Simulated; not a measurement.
Run report: C2H9SbSi, molecular dynamics (part 1 of 2)

The run: molecular dynamics of C2H9SbSi. Method and program: RKS BLYP-d3bjatm/def2-SVP.

The geometry comes from this level: PBE0-D4/def2-TZVP.

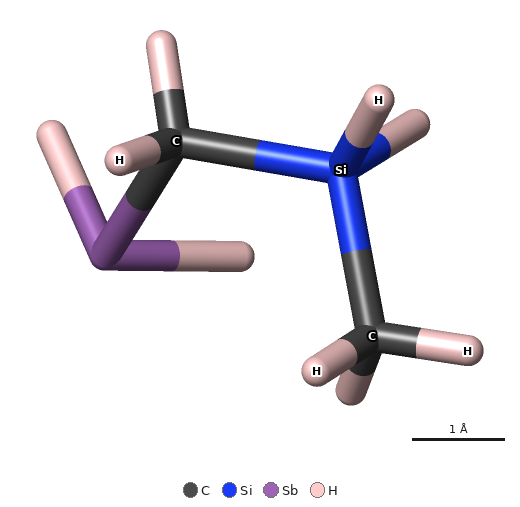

Fig. 1: The structure as given in the input (stick view, seen at a tilt). Sticks mark near contacts.

**Summary**

```json
{"quantity": "outcome", "value": "finished"}
{"quantity": "mean temperature over the second half", "value": "359 K"}
{"quantity": "trajectory", "value": "50 steps, 50 fs"}
{"quantity": "ensemble", "value": "nvt_langevin"}
{"quantity": "temperature in the input", "value": "500 K"}
{"quantity": "time step", "value": "1 fs"}
{"quantity": "potential energy (last step)", "value": "−16628.3074 eV"}
{"quantity": "mean-field energy (last step)", "value": "−16627.5971 eV"}
{"quantity": "dispersion energy (last step)", "value": "−0.7103 eV"}
{"quantity": "SCF solution under orbital rotations (last step)", "value": "stable"}
{"quantity": "largest force (length of the vector) (last step)", "value": "2.632 eV/Å"}
{"quantity": "dipole moment (last step)", "value": "1.30 D"}
{"quantity": "hardware", "value": "4 threads of Intel Xeon, 15 GiB of memory available, shared host"}
{"quantity": "wall time", "value": "45 s (CPU time 2.8 min)"}
{"quantity": "peak memory", "value": "0.18 GiB"}
```

So short a trajectory is not equilibrated. The logged temperature at the start can lie below the typed one, since it is counted over all degrees of freedom.

**Input**
```yaml
crystal:
  periodic: [false, false, false]
  atoms:
    - {symbol: C, position_ang: [-1.252996, 0.400314, 1.356682]}
    - {symbol: Si, position_ang: [-0.363665, -0.941519, 0.401448]}
    - {symbol: C, position_ang: [1.261550, -0.328743, -0.286557]}
    - {symbol: Sb, position_ang: [1.061716, 1.510036, -1.427050]}
    - {symbol: H, position_ang: [-0.633562, 0.771264, 2.177368]}
    - {symbol: H, position_ang: [-1.509646, 1.247197, 0.714934]}
    - {symbol: H, position_ang: [-2.181584, 0.015798, 1.784980]}
    - {symbol: H, position_ang: [-1.214960, -1.409331, -0.727593]}
    - {symbol: H, position_ang: [-0.126018, -2.103912, 1.307326]}
    - {symbol: H, position_ang: [1.966517, -0.119220, 0.521692]}
    - {symbol: H, position_ang: [1.706718, -1.084796, -0.935139]}
    - {symbol: H, position_ang: [1.798838, 0.887056, -2.839186]}
    - {symbol: H, position_ang: [-0.492507, 1.121156, -2.034106]}
basis:
  gaussian: {orbitals: def2-SVP}
hamiltonian: {xc: {name: BLYP}, dispersion: d3bjatm}
md: {timestep: 1 fs, n_steps: 50, ensemble: nvt_langevin, temperature: 500, initial_velocities: maxwell_boltzmann, friction: 0.01, seed: 886}
```

Command:
```bash
dft run in.yaml --threads 4 --pin off --events-out ev --progress --plain --max-ram 10444MiB
```

**What the program printed**
```
Functional definition: BLYP
  name "BLYP"
  cite "Becke, Phys. Rev. A 38, 3098 (1988) doi:10.1103/PhysRevA.38.3098"
  cite "Lee, Yang & Parr, Phys. Rev. B 37, 785 (1988) doi:10.1103/PhysRevB.37.785"
  parameter beta = 0.0042
  parameter a = 0.04918
  parameter b = 0.132
  parameter c = 0.2533
  parameter d = 0.349
  exchange = b88_x(beta = beta)
  correlation = lyp_c(a = a, b = b, c = c, d = d)
1350 factors; their error is unknown
mean field evaluation 1: about -16613.0240 eV, gradient 7.7e1 eV
mean field evaluation 2: about -16582.2341 eV, gradient 1.2e2 eV
mean field evaluation 4: about -16627.7855 eV, gradient 1.2e1 eV
mean field evaluation 8: about -16628.2174 eV, gradient 2.0e-1 eV
mean field evaluation 16: about -16628.1613 eV, gradient 4.4e-4 eV
mean field -16628.16133184 eV, -611.0736579726 hartree, gradient 2.5e-5 eV, S^2 0.000000; 0 other end points of the search recorded, 0 dependent functions left out
the calculation of the forces begins
reference -16628.16171074 eV, -611.0736718970 hartree; 29, 29 occupied and 88, 88 virtual orbitals, 1350 factors
md step     0: t =     0.00 fs  T =   461.5 K  F+E_penalty+E_count = -16628.88903213 eV  E_kin = 0.775560 eV  (29 SCF iters)
these checks for a lower state are left out or cut short: starts, cluster_reference, orbital_swaps, neighbouring_geometries, increment
1350 factors; their error is unknown
mean field -16628.12849479 eV, -611.0724512332 hartree, gradient 2.6e-5 eV, S^2 0.000000; 0 other end points of the search recorded, 0 dependent functions left out
the calculation of the forces begins
reference -16628.12887354 eV, -611.0724651521 hartree; 29, 29 occupied and 88, 88 virtual orbitals, 1350 factors
md step     1: t =     1.00 fs  T =   464.3 K  F+E_penalty+E_count = -16628.85625013 eV  E_kin = 0.780211 eV  (30 SCF iters, 3 dispersion substeps)
[... from here on the SCF iterations and repeated set-up lines of each step are left out, up to the last step ...]
md step     2: t =     2.00 fs  T =   422.0 K  F+E_penalty+E_count = -16628.77811993 eV  E_kin = 0.709040 eV  (29 SCF iters, 3 dispersion substeps)
md step     3: t =     3.00 fs  T =   388.2 K  F+E_penalty+E_count = -16628.72498658 eV  E_kin = 0.652273 eV  (31 SCF iters, 3 dispersion substeps)
md step     4: t =     4.00 fs  T =   398.9 K  F+E_penalty+E_count = -16628.70202592 eV  E_kin = 0.670250 eV  (31 SCF iters, 3 dispersion substeps)
md step     5: t =     5.00 fs  T =   359.2 K  F+E_penalty+E_count = -16628.66818105 eV  E_kin = 0.603517 eV  (31 SCF iters, 3 dispersion substeps)
md step     6: t =     6.00 fs  T =   346.6 K  F+E_penalty+E_count = -16628.62223646 eV  E_kin = 0.582391 eV  (31 SCF iters, 3 dispersion substeps)
md step     7: t =     7.00 fs  T =   321.0 K  F+E_penalty+E_count = -16628.58594105 eV  E_kin = 0.539444 eV  (31 SCF iters, 3 dispersion substeps)
md step     8: t =     8.00 fs  T =   318.9 K  F+E_penalty+E_count = -16628.55698175 eV  E_kin = 0.535891 eV  (31 SCF iters, 3 dispersion substeps)
md step     9: t =     9.00 fs  T =   294.5 K  F+E_penalty+E_count = -16628.53358882 eV  E_kin = 0.494809 eV  (31 SCF iters, 3 dispersion substeps)
md step    10: t =    10.00 fs  T =   288.0 K  F+E_penalty+E_count = -16628.52291397 eV  E_kin = 0.484031 eV  (31 SCF iters, 3 dispersion substeps)
md step    11: t =    11.00 fs  T =   301.7 K  F+E_penalty+E_count = -16628.52400544 eV  E_kin = 0.506984 eV  (31 SCF iters, 3 dispersion substeps)
md step    12: t =    12.00 fs  T =   292.7 K  F+E_penalty+E_count = -16628.52593823 eV  E_kin = 0.491870 eV  (30 SCF iters, 3 dispersion substeps)
md step    13: t =    13.00 fs  T =   302.0 K  F+E_penalty+E_count = -16628.54473823 eV  E_kin = 0.507432 eV  (31 SCF iters, 3 dispersion substeps)
md step    14: t =    14.00 fs  T =   315.4 K  F+E_penalty+E_count = -16628.58150789 eV  E_kin = 0.529998 eV  (31 SCF iters, 3 dispersion substeps)
md step    15: t =    15.00 fs  T =   310.0 K  F+E_penalty+E_count = -16628.60375383 eV  E_kin = 0.520874 eV  (31 SCF iters, 3 dispersion substeps)
md step    16: t =    16.00 fs  T =   288.7 K  F+E_penalty+E_count = -16628.60366585 eV  E_kin = 0.485130 eV  (31 SCF iters, 3 dispersion substeps)
md step    17: t =    17.00 fs  T =   286.3 K  F+E_penalty+E_count = -16628.59512752 eV  E_kin = 0.481038 eV  (31 SCF iters, 3 dispersion substeps)
md step    18: t =    18.00 fs  T =   286.1 K  F+E_penalty+E_count = -16628.59810366 eV  E_kin = 0.480772 eV  (30 SCF iters, 3 dispersion substeps)
md step    19: t =    19.00 fs  T =   304.8 K  F+E_penalty+E_count = -16628.61072271 eV  E_kin = 0.512236 eV  (31 SCF iters, 3 dispersion substeps)
md step    20: t =    20.00 fs  T =   326.3 K  F+E_penalty+E_count = -16628.61756041 eV  E_kin = 0.548330 eV  (31 SCF iters, 3 dispersion substeps)
md step    21: t =    21.00 fs  T =   326.5 K  F+E_penalty+E_count = -16628.61075438 eV  E_kin = 0.548641 eV  (31 SCF iters, 3 dispersion substeps)
md step    22: t =    22.00 fs  T =   349.4 K  F+E_penalty+E_count = -16628.58593490 eV  E_kin = 0.587151 eV  (31 SCF iters, 3 dispersion substeps)
md step    23: t =    23.00 fs  T =   324.7 K  F+E_penalty+E_count = -16628.54208674 eV  E_kin = 0.545566 eV  (31 SCF iters, 3 dispersion substeps)
md step    24: t =    24.00 fs  T =   278.4 K  F+E_penalty+E_count = -16628.50919623 eV  E_kin = 0.467790 eV  (31 SCF iters, 3 dispersion substeps)
md step    25: t =    25.00 fs  T =   270.5 K  F+E_penalty+E_count = -16628.50112374 eV  E_kin = 0.454626 eV  (31 SCF iters, 3 dispersion substeps)
md step    26: t =    26.00 fs  T =   253.3 K  F+E_penalty+E_count = -16628.47523059 eV  E_kin = 0.425662 eV  (31 SCF iters, 3 dispersion substeps)
md step    27: t =    27.00 fs  T =   236.6 K  F+E_penalty+E_count = -16628.43334680 eV  E_kin = 0.397515 eV  (31 SCF iters, 3 dispersion substeps)
md step    28: t =    28.00 fs  T =   221.4 K  F+E_penalty+E_count = -16628.40243218 eV  E_kin = 0.371959 eV  (31 SCF iters, 3 dispersion substeps)
md step    29: t =    29.00 fs  T =   255.4 K  F+E_penalty+E_count = -16628.40255534 eV  E_kin = 0.429214 eV  (31 SCF iters, 3 dispersion substeps)
md step    30: t =    30.00 fs  T =   302.9 K  F+E_penalty+E_count = -16628.43697725 eV  E_kin = 0.508974 eV  (31 SCF iters, 3 dispersion substeps)
md step    31: t =    31.00 fs  T =   337.6 K  F+E_penalty+E_count = -16628.47852213 eV  E_kin = 0.567361 eV  (31 SCF iters, 3 dispersion substeps)
md step    32: t =    32.00 fs  T =   378.6 K  F+E_penalty+E_count = -16628.49599370 eV  E_kin = 0.636114 eV  (31 SCF iters, 3 dispersion substeps)
md step    33: t =    33.00 fs  T =   400.9 K  F+E_penalty+E_count = -16628.47962673 eV  E_kin = 0.673657 eV  (31 SCF iters, 3 dispersion substeps)
md step    34: t =    34.00 fs  T =   404.3 K  F+E_penalty+E_count = -16628.47254556 eV  E_kin = 0.679331 eV  (31 SCF iters, 3 dispersion substeps)
md step    35: t =    35.00 fs  T =   437.0 K  F+E_penalty+E_count = -16628.49982064 eV  E_kin = 0.734246 eV  (30 SCF iters, 3 dispersion substeps)
md step    36: t =    36.00 fs  T =   460.2 K  F+E_penalty+E_count = -16628.53491809 eV  E_kin = 0.773269 eV  (31 SCF iters, 3 dispersion substeps)
md step    37: t =    37.00 fs  T =   451.9 K  F+E_penalty+E_count = -16628.55108773 eV  E_kin = 0.759407 eV  (31 SCF iters, 3 dispersion substeps)
md step    38: t =    38.00 fs  T =   484.2 K  F+E_penalty+E_count = -16628.53743857 eV  E_kin = 0.813603 eV  (31 SCF iters, 3 dispersion substeps)
md step    39: t =    39.00 fs  T =   467.7 K  F+E_penalty+E_count = -16628.49913884 eV  E_kin = 0.785976 eV  (31 SCF iters, 3 dispersion substeps)
md step    40: t =    40.00 fs  T =   408.8 K  F+E_penalty+E_count = -16628.45104674 eV  E_kin = 0.686951 eV  (31 SCF iters, 3 dispersion substeps)
md step    41: t =    41.00 fs  T =   387.4 K  F+E_penalty+E_count = -16628.41578188 eV  E_kin = 0.650965 eV  (31 SCF iters, 3 dispersion substeps)
md step    42: t =    42.00 fs  T =   369.2 K  F+E_penalty+E_count = -16628.37894328 eV  E_kin = 0.620448 eV  (31 SCF iters, 3 dispersion substeps)
md step    43: t =    43.00 fs  T =   337.4 K  F+E_penalty+E_count = -16628.31187195 eV  E_kin = 0.566959 eV  (31 SCF iters, 3 dispersion substeps)
md step    44: t =    44.00 fs  T =   303.7 K  F+E_penalty+E_count = -16628.23349623 eV  E_kin = 0.510379 eV  (31 SCF iters, 3 dispersion substeps)
md step    45: t =    45.00 fs  T =   282.0 K  F+E_penalty+E_count = -16628.17850692 eV  E_kin = 0.473909 eV  (30 SCF iters, 3 dispersion substeps)
md step    46: t =    46.00 fs  T =   297.6 K  F+E_penalty+E_count = -16628.20117954 eV  E_kin = 0.500021 eV  (30 SCF iters, 3 dispersion substeps)
md step    47: t =    47.00 fs  T =   356.3 K  F+E_penalty+E_count = -16628.31087991 eV  E_kin = 0.598691 eV  (30 SCF iters, 3 dispersion substeps)
md step    48: t =    48.00 fs  T =   423.7 K  F+E_penalty+E_count = -16628.40146898 eV  E_kin = 0.711931 eV  (31 SCF iters, 3 dispersion substeps)
md step    49: t =    49.00 fs  T =   427.0 K  F+E_penalty+E_count = -16628.38679947 eV  E_kin = 0.717495 eV  (31 SCF iters, 3 dispersion substeps)
these checks for a lower state are left out or cut short: starts, cluster_reference, orbital_swaps, neighbouring_geometries, increment
1350 factors; their error is unknown
mean field -16627.59667568 eV, -611.0529072415 hartree, gradient 1.3e-5 eV, S^2 0.000000; 0 other end points of the search recorded, 0 dependent functions left out
the calculation of the forces begins
reference -16627.59705636 eV, -611.0529212312 hartree; 29, 29 occupied and 88, 88 virtual orbitals, 1350 factors
1350 factors; their error is unknown
mean field evaluation 416: about -16528.3474 eV, gradient 1.4e2 eV
mean field -16627.59667568 eV, -611.0529072415 hartree, gradient 1.3e-5 eV, S^2 0.000000; 1 other end points of the search recorded, 0 dependent functions left out
the calculation of the forces begins
reference -16627.59705636 eV, -611.0529212312 hartree; 29, 29 occupied and 88, 88 virtual orbitals, 1350 factors
md step    50: t =    50.00 fs  T =   370.8 K  F+E_penalty+E_count = -16628.30702264 eV  E_kin = 0.623103 eV  (31 SCF iters, 3 dispersion substeps)
```
